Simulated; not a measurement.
# Mg_i (6-fold void) (0) in a 54-atom cell of MgS (F-43m), part 2 of 2

Aim: the structure, spin and electronic states of Mg_i (6-fold void) in MgS (F-43m) with charge 0. The model is a cell of 54 host atoms with 1 Mg put in.

Plane-wave PAW DFT, r2SCAN; relaxation and single points of a defect supercell.

So far: The structure; Relaxing the atoms, r2SCAN.

## (3) Single point

Level of this step: plane-wave PAW DFT, r2SCAN; single point of a neutral defect supercell on the structure relaxed with r2SCAN; PAW set soft_1.

Defect states can disperse in a cell of this size, so the energy is taken again at a 2×2×2 shifted mesh, on the relaxed structure. This run also reports how far each state near the gap is spread.

The sampling is now a 2×2×2 shifted mesh.

The input, q0.point/input.yaml:

```yaml
crystal:
  checkpoint: "../q0.relax.run"
  host: checkpoint
basis:
  ecutwfc: 500
  xc_grid: 2
hamiltonian:
  xc: r2scan
  pseudopotentials: { kind: paw, paw: { folder: soft_1 } }
kpoints:
  mp_grid: { grid: [2, 2, 2], shift: [0.5, 0.5, 0.5] }
scf:
  occupations: { method: fermi_dirac, width: 0.01 }
  max_iter: 100
output:
  forces: true
  eigenvalues: true
  charged_corrections:
    epsilon: 4.14
    static_epsilon: 6.73
    defect_position: [0.708333, 0.208333, 0.208333]
  eigenstates: { localisation: true }
  populations: true
  band_densities: [{ bands: [v1, v1] }, { bands: [c1, c1] }]
  write_density: true
  write_potential: true
  volumetric_format: npy
checkpoint:
  read: "../q0.relax.run"
  write: "../q0.point.run"
  compress: false
  write_wavefunctions: false
  write_every: 100000
```

Launch:

```sh
$ dft run input.yaml --threads 4 --pin off --max-ram 15073MiB --backend cpu --events-out ev --progress --plain --runs-dir out
```

Numbers of over 12 decimals in the logs are rounded to 6 here.

What it wrote:

```text
[...]
crystal.checkpoint: the structure is that of <dir>, a `relax` run, at its step 13: its result, under r2scan at a charge of 0 e; 55 atoms read, 0 with a starting moment; crystal.structure_sha256 for this input is
[...]
Crystal: 55 atoms, lattice volume = 1226.153 Å³
Basis set: ecut = 500 eV, 30923 PW (Γ), exchange–correlation on 180×180×180 points (8 copies of the dense FFT grid, shifted against one another)
Bands: 276, of which v1, the nominal top of the filled ones, is band 221 counted from 1 (220 counted from 0)
Symmetry: 1 space group operations
[...]
k-points: 4 of 8 (time reversal used)
[...]
SCF iter   6: F=-78480.962439 eV  HF=-78480.962439 eV  |F-HF|=2.78e-9  |Δ(HF+E_count)|=   1.66e-7  Δρ=1.21e-6  dr2=2.58e-8  dr2_τ=1.03e-9  ethr=2.26e-11  ⟨swp⟩=23.0  Hψ=10421  notcnv=0
SCF 1 converged in 6 iterations: F = -78480.962439 eV  dr2 = 2.58e-8
[...]
SCF converged after 6 iterations
Free energy (F): -78480.962439 eV
[...]
Internal energy: -78480.962439 eV  (E = F + TS)
E sigma→0 (E₀):  -78480.962439 eV
Fermi energy:    6.919290 eV
[...]
--- Forces (eV/Å), atoms counted from 1 ---
  atom   1  Mg     0.01601072    -0.00342184    -0.00364029
  atom   2  S     -0.03092638     0.03569444     0.03446395
  [... 24 atoms left out ...]
  atom  27  Mg    -0.01579542     0.00291237     0.00201962
  [... 10 atoms left out ...]
  atom  38  S     -0.05530695    -0.03663300    -0.03776580
  atom  39  Mg     0.00330255    -0.01363125     0.01364938
  atom  40  S      0.04606965     0.02872660     0.03862676
  [... 2 atoms left out ...]
  atom  43  Mg     0.00453977     0.01484148    -0.01244636
  atom  44  S      0.04622190     0.03778293     0.02958646
  atom  45  Mg    -0.00452469    -0.00002591    -0.00121570
  [... 9 atoms left out ...]
  atom  55  Mg     0.00038605    -0.01552901    -0.01423460
  max |Σ_I F_I| component: 3.62e-3 eV/Å
--- Band table (eV) ---
[...]
[... further k-points left out ...]
--- Löwdin populations: 55 sites ---
  site symbol       q [e]
     0     Mg      8.5662
     1      S      7.3178
  [... 24 atoms left out ...]
    26     Mg      8.7854
  [... 10 atoms left out ...]
    37      S      7.2968
    38     Mg      8.6149
    39      S      7.2969
  [... 2 atoms left out ...]
    42     Mg      8.6147
    43      S      7.2969
    44     Mg      8.6310
  [... 9 atoms left out ...]
    54     Mg      8.7346
  spilling = 0.009322 (of n_electrons = 442.000000)
--- Band densities, each state counted as filled ---
  window                                       electrons  max residual (eV)  cut levels
  bands: [v1, v1]                               2.000000             1.4e-9           0
  bands: [c1, c1]                               2.000000             3.4e-4           0
```

The job ended after 3.2 min (4 threads of Arm Neoverse V1, shared host; peak memory 7.3 GiB; 12 min of CPU time).

Under r2SCAN at a 2×2×2 shifted mesh the largest force component on this structure is 0.06 eV/Å.

States next to the filling edge at the first k-point, on the run's own zero (eigenstates.tsv). The participation number counts the atoms that a state is spread over, of 55; bands count from 0.

| spin | band | energy (eV) | occupation | participation | largest share on | share |
| --- | --- | --- | --- | --- | --- | --- |
| both | 215 | 2.801 | 2.00 | 20.7 | S10 | 0.11 |
| both | 216 | 2.830 | 2.00 | 24.5 | S46 | 0.08 |
| both | 217 | 2.937 | 2.00 | 6.2 | S10 | 0.37 |
| both | 218 | 3.077 | 2.00 | 8.0 | S10 | 0.31 |
| both | 219 | 3.478 | 2.00 | 2.9 | S10 | 0.58 |
| both | 220 | 6.415 | 2.00 | 12.0 | Mg27 | 0.19 |
| both | 221 | 7.332 | 0.00 | 40.5 | Mg19 | 0.07 |
| both | 222 | 7.765 | 0.00 | 39.4 | Mg55 | 0.05 |
| both | 223 | 7.767 | 0.00 | 42.5 | Mg19 | 0.05 |
| both | 224 | 7.938 | 0.00 | 45.7 | Mg19 | 0.05 |
| both | 225 | 8.100 | 0.00 | 33.5 | Mg55 | 0.08 |

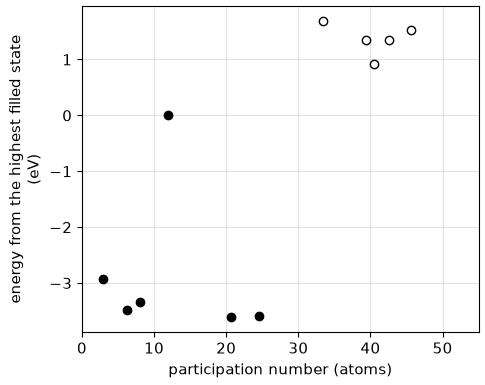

States next to the filling edge at the first k-point: energy against spread. Filled marks are occupied, open marks empty.

Under r2SCAN at the first k-point of a 2×2×2 shifted mesh, the highest filled state is spread over 12 of 55 atoms, and the lowest empty one, 0.92 eV above it, is spread over 40 of 55 atoms.

Löwdin populations of the atoms near the centre, and their excess over far atoms of the same element, which can also hold differences between inequivalent host sites (the log counts sites from 0):

| atom | distance from the centre (Å) | electrons | excess |
| --- | --- | --- | --- |
| Mg55 | 0.86 | 8.735 | 0.170 |
| Mg45 | 2.41 | 8.631 | 0.066 |
| Mg39 | 2.43 | 8.615 | 0.050 |
| Mg43 | 2.44 | 8.615 | 0.050 |
| S38 | 2.47 | 7.297 | -0.020 |
| S40 | 2.49 | 7.297 | -0.019 |
| S44 | 2.49 | 7.297 | -0.019 |
| Mg27 | 2.74 | 8.785 | 0.221 |

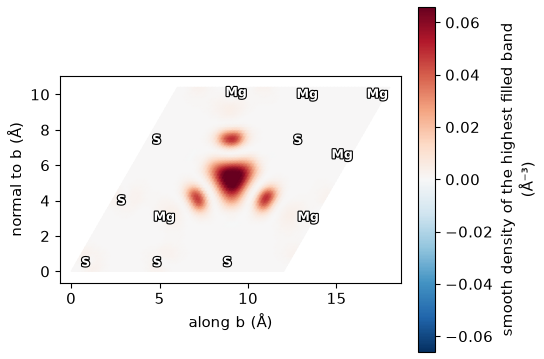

Smooth density of the highest filled band in the bc plane at fractional x = 0.708, through the centre, with atoms of Mg and S within 0.45 Å of it.

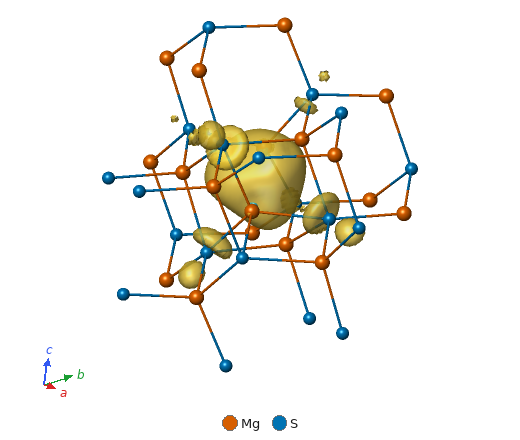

Surfaces of smooth density of the highest filled band = ±0.024 Å⁻³, which hold about 50 % of the integral of its size. The two colours are the two signs. Atoms within 5.5 Å of the centre are drawn.

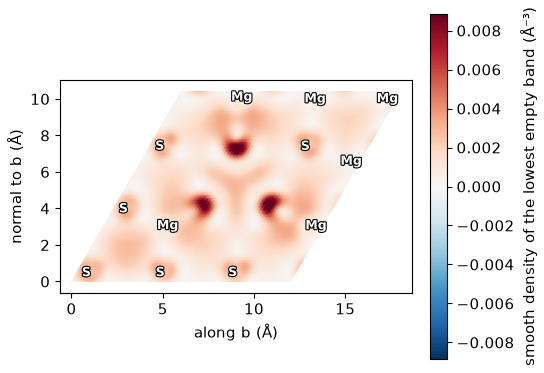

Smooth density of the lowest empty band in the bc plane at fractional x = 0.708, through the centre, with atoms of Mg and S within 0.45 Å of it.

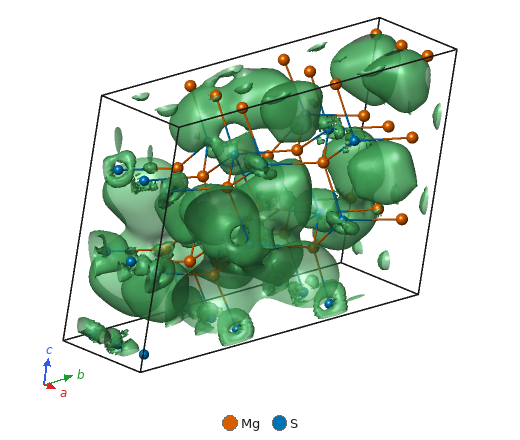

Surfaces of smooth density of the lowest empty band = ±0.0028 Å⁻³, which hold about 50 % of the integral of its size. The two colours are the two signs. Bonds to atoms that aren't drawn are left out.

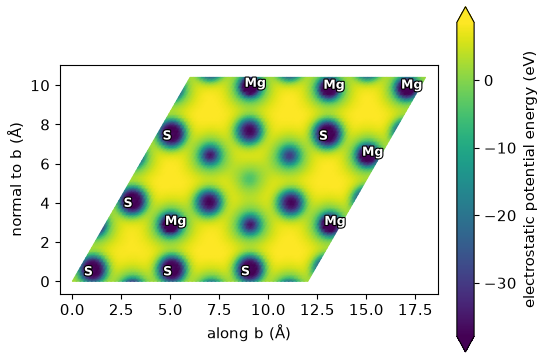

Electrostatic potential energy in the bc plane at fractional x = 0.708, through the centre, with atoms of Mg and S within 0.45 Å of it. With pseudopotentials it is smooth inside the atoms' cores, unlike the true potential.

## (4) Results

```json
{
  "charge": "0",
  "total moment": "none, the run has no spin polarisation",
  "energy over the lowest state of this charge, uncorrected": "0.07 eV",
  "energy gained in the first finished relaxation of this state as set up": "2.88 eV, from the start as set up",
  "largest displacement from the places given at the start": "0.94 Å",
  "neighbours of Mg55": "S 2.45, S 2.46, S 2.46, S 2.59, Mg 2.75, Mg 2.78, Mg 2.78 Å",
  "highest filled state at the first k-point": "spread over 12 of 55 atoms",
  "lowest empty state at the first k-point": "0.92 eV above it, spread over 40 of 55 atoms"
}
```

In words: At charge 0 the cell relaxes by 2.88 eV from its start (a figure that depends in part on that start) in its first finished relaxation; after the last one (r2SCAN) atoms stand up to 0.94 Å from the places given at the start; at the first k-point the highest filled state is spread over 12 of 55 atoms and the lowest empty one lies 0.92 eV above it. place-levels (r2SCAN) holds charge 0 at 2 μB (lowest) and 0 μB (0.07 eV over the lowest), and puts (+1/0) at 4.03 eV and (0/−1) at 4.48 eV above the valence top, with a gap of 4.14 eV. Another run of this charge, with another spin or start, lies 0.07 eV lower under r2SCAN at a 2×2×2 shifted mesh, a margin that sampling or further relaxation can turn. The energy fell by 2.885 eV from the randomly displaced start; against the sites as typed, Mg27 ends farthest off, by 0.94 Å, once the mean shift is taken out. Mg55 ends 0.86 Å from where it was put, so the defect's name tells the start alone. What this leaves open: r2SCAN makes the gap too small and tends to spread out bound carriers.

[Logs are printed without paths, hosts, clocks, repeated set-up lines and the standing remarks that a program may print on its own settings, such as how far it seeks lower states.]

[Hosts, paths, dates, database ids (printed as entryN), source tags and the programs' standing remarks are cut or masked in the printed files.]

[A defect's name tells the site on which it was built; relaxed atoms can leave that site.]

[For some hosts the program warned that the k-mesh of the response run may be too coarse for force constants and the static dielectric constant; such warnings are not shown here.]
